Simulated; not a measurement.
**CO2 (carbon dioxide): CCSDTQ/STO-3G**

What is the vertical ionisation energy of CO2 (carbon dioxide) at CCSDTQ/STO-3G? 

The results are computed with an electronic-structure code.

43 further runs of the same task are left out: 7 that didn't finish, 36 set aside as unsound or not needed.

**What was measured.**

From NIST CCCBDB, for the gas: vertical ionisation energy 13.78 eV.

How close the calculation comes is told below.

### 1 Starting point

CO2 has 3 atoms, charge 0, and is taken as a singlet. SMILES: `O=C=O`. Geometry: relaxed at PBE0-D4/def2-TZVP.

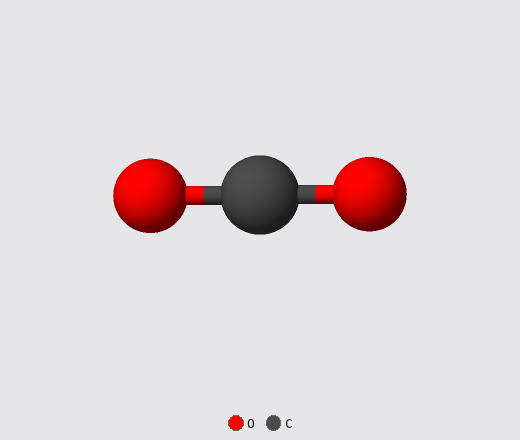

The structure, seen from a chosen angle (oxygen red, carbon dark grey).

### 2 The energy at CCSDTQ/STO-3G

The input, job.yaml:

```yaml
crystal:
  periodic: [false, false, false]
  atoms:
    - {symbol: O, position_ang: [0.371620, -1.091900, 0.088230]}
    - {symbol: C, position_ang: [0.000120, 0.000050, 0.000070]}
    - {symbol: O, position_ang: [-0.371750, 1.091850, -0.088290]}
basis:
  gaussian: {orbitals: STO-3G}
correlation: {method: ccsdtq, frozen_orbitals: {C: 1, O: 1}}
accuracy: high
scf: {omitted_lower_state_checks: [cluster_reference, increment]}
```

Run with:

```bash
dft run job.yaml --threads 1 --pin off --max-ram 3480MiB --events-out events.jsonl --progress --plain --runs-dir runs
```

The program printed (excerpt; [...] marks lines left out):

```text
Warning: RAYON_NUM_THREADS=1 ignored (pool sized by the plan → 1); use --threads N
Functional definition: HF
  name "HF"
[...]
252 factors; integrals over basis functions are off by at most 2.2e-8 eV
[...]
mean field -5035.84145798 eV, -185.0637601649 hartree, gradient 5.5e-8 eV, S^2 0.000000; 0 other end points of the search recorded, 0 dependent functions left out
3 core orbitals not correlated: weight in the atoms' cores, before any rotation towards them, 1.000 or more for the frozen orbitals, at most 0.000 for the correlated occupied ones
reference -5035.84145798 eV, -185.0637601649 hartree; 8, 8 occupied and 4, 4 virtual orbitals, 252 factors
second order -5.38295234 eV of doubles, -0.00000000 eV of singles
cycle   1  -4.70868137 eV  change    6.7e-1 eV  update   1.6e-1
[...]
cycle  22  -5.71176136 eV  change   2.0e-10 eV  update  7.5e-10
Total energy: -5041.55321934 eV, -185.2736635233 hartree
Checks for a lower state left out: cluster_reference, increment
```

It took 9.3 s on 1 thread of Intel Xeon Platinum 8488C (Sapphire Rapids), shared host; peak memory 0.38 GiB.

### 3 The doublet cation

The input, run.yaml:

```yaml
crystal:
  periodic: [false, false, false]
  atoms:
    - {symbol: O, position_ang: [0.371620, -1.091900, 0.088230]}
    - {symbol: C, position_ang: [0.000120, 0.000050, 0.000070]}
    - {symbol: O, position_ang: [-0.371750, 1.091850, -0.088290]}
basis:
  gaussian: {orbitals: STO-3G}
total_charge: 1
magnetization: {spin_polarized: true, initial_magnetization: 1}
correlation: {method: ccsdtq, frozen_orbitals: {C: 1, O: 1}}
accuracy: high
scf: {omitted_lower_state_checks: [cluster_reference, increment]}
```

Run with:

```bash
dft run run.yaml --threads 1 --pin off --max-ram 3480MiB --events-out events.jsonl --progress --plain --runs-dir runs
```

The program printed (excerpt; [...] marks lines left out):

```text
Warning: RAYON_NUM_THREADS=1 ignored (pool sized by the plan → 1); use --threads N
[... 2 set-up lines as earlier in the session ...]
[...]
251 factors; integrals over basis functions are off by at most 2.2e-8 eV
[...]
mean field -5026.66046278 eV, -184.7263648142 hartree, gradient 2.0e-8 eV, S^2 0.965875; 4 other end points of the search recorded, 0 dependent functions left out
3 core orbitals not correlated: weight in the atoms' cores, before any rotation towards them, 1.000 or more for the frozen orbitals, at most 0.000 for the correlated occupied ones
reference -5026.66046278 eV, -184.7263648142 hartree; 8, 7 occupied and 4, 5 virtual orbitals, 251 factors
second order -3.80796693 eV of doubles, -0.00000000 eV of singles
cycle   1  -4.02579213 eV  change   -2.2e-1 eV  update   1.2e-1
[...]
cycle  29  -5.05944480 eV  change   1.5e-11 eV  update   1.3e-9
Total energy: -5031.71990758 eV, -184.9122959812 hartree
Checks for a lower state left out: cluster_reference, increment
```

Run time: 1.7 min. Hardware: 1 thread of Intel Xeon Platinum 8488C (Sapphire Rapids), shared host; peak memory 1.2 GiB.

### 4 Summary of results

Level: CCSDTQ/STO-3G, 3 core orbitals frozen.

| quantity | value |
| --- | --- |
| singlet CO2: total energy | -185.27366 Eh |
| singlet CO2: correlation energy (3 core orbitals frozen) | -209.9 mEh |
| singlet CO2: T1 diagnostic | 0.019 |
| doublet cation: total energy | -184.91230 Eh |
| doublet cation: correlation energy (3 core orbitals frozen) | -185.9 mEh |
| doublet cation: ⟨S²⟩ of the reference determinant | 0.966 |
| doublet cation: T1 diagnostic | 0.039 |
| vertical ionisation energy (to the doublet cation) | 9.833 eV |

**Reading.** Removing an electron at fixed nuclei costs 9.83 eV (949 kJ/mol). The measured vertical value is 13.78 eV (NIST CCCBDB): this level is 3.95 eV (29 %) too low. In a minimal basis such a difference can be off by several eV, whatever the method. ⟨S²⟩ (doublet cation) is 0.97 where a pure doublet has 0.75: the reference is spin-contaminated.
